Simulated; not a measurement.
**Run report: GaH2Br, single-point calculation**

The run: single-point calculation of GaH2Br. Method and program: RKS PBE-D4/def2-TZVPP.

The geometry comes from this level: PBE0-D4/def2-TZVP.

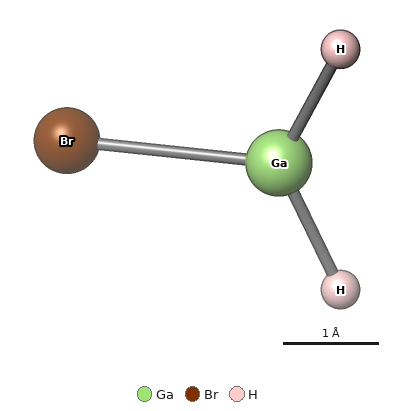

*The structure as given in the input (ball-and-stick view, seen at a tilt). Sticks mark near contacts.*

Bond lengths as drawn: Br–Ga 2.29 Å and Ga–H 1.56 Å.

## The input
```yaml
crystal:
  periodic: [false, false, false]
  atoms:
    - {symbol: Ga, position_ang: [-0.984780, -0.789299, -0.373465]}
    - {symbol: Br, position_ang: [0.914120, -2.075367, -0.317028]}
    - {symbol: H, position_ang: [-1.280609, -0.095870, -1.735301]}
    - {symbol: H, position_ang: [-1.793315, -0.734804, 0.955540]}
basis:
  gaussian: {orbitals: def2-TZVPP}
hamiltonian: {xc: pbe, dispersion: d4}
```

Command:
```bash
dft run in.yaml --threads 8 --pin off --events-out ev --progress --plain --max-ram 19148MiB
```

## Log
```
Functional definition: PBE
  name "PBE"
  cite "Perdew, Burke & Ernzerhof, Phys. Rev. Lett. 77, 3865 (1996) doi:10.1103/PhysRevLett.77.3865"
  parent pbe
  parameter kappa = 0.804
  parameter beta = 0.06672455060314922
  exchange = pbe_x(kappa = kappa, mu = beta*pi^2/3)
  correlation = pbe_c(beta = beta)
862 factors; their error is unknown
mean field evaluation 1: about -122437.8878 eV, gradient 3.6e1 eV
mean field evaluation 2: about -122436.7214 eV, gradient 5.5e1 eV
mean field evaluation 4: about -122439.4308 eV, gradient 2.0e0 eV
mean field evaluation 8: about -122439.4434 eV, gradient 1.8e-2 eV
mean field -122439.40980675 eV, -4499.5653179853 hartree, gradient 4.3e-5 eV, S^2 0.000000; 0 other end points of the search recorded, 0 dependent functions left out
reference -122439.40984076 eV, -4499.5653192351 hartree; 34, 34 occupied and 90, 90 virtual orbitals, 862 factors
Total energy: -122439.47629273 eV, -4499.5677613000 hartree
```

## Results in brief

| quantity | value |
| --- | --- |
| outcome | converged |
| total energy | −122439.4763 eV |
| mean-field energy | −122439.4098 eV |
| dispersion energy | −0.0665 eV |
| SCF solution under orbital rotations | stable |
| hardware | 8 threads of Intel Xeon, 31 GiB of memory available, shared host |
| peak memory | 0.49 GiB |

Run time: the PBE-D4/def2-TZVPP run behind this (4 atoms in its input) took 0.4 s (wall time) on 8 threads of Intel Xeon Platinum 8488C. The machine was shared, and the program was a development build.
